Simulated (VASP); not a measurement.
# Atoms in VSe₂

VSe₂ in the monoclinic space group C2/m, a = 6.118 Å, b = 3.453 Å, c = 6.051 Å and β = 90.5°. This is the relaxed structure, by rev-vdW-DF2+U in VASP.

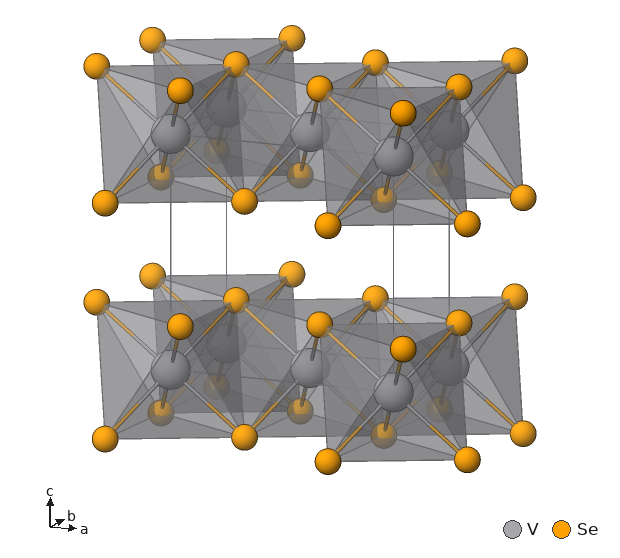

The V atoms sit inside the shaded polyhedra. Thin lines mark the conventional cell. Atoms beyond the cell are drawn where they complete the neighbours of those inside.

Around each V lie six Se, at the corners of an octahedron, 2.53–2.56 Å away. The VSe₆ octahedra share edges with one another. Each Se is bound to three V. The bonds drawn link the atoms into layers; none run from one layer to the next.

With 2 formula units in a cell of 127.8 Å³ the density is 5.43 g/cm³. The relaxed cell's volume is 6.9 % larger than the measured one.

Cost of the run (VASP, cell relaxation, rev-vdW-DF2+U, spin-polarised, VSe2, 6 atoms, k-mesh 8×8×8, cutoff 400 eV): 56 min of wall time on 8 MPI ranks of AMD EPYC 7R43 (Zen 3), shared host.
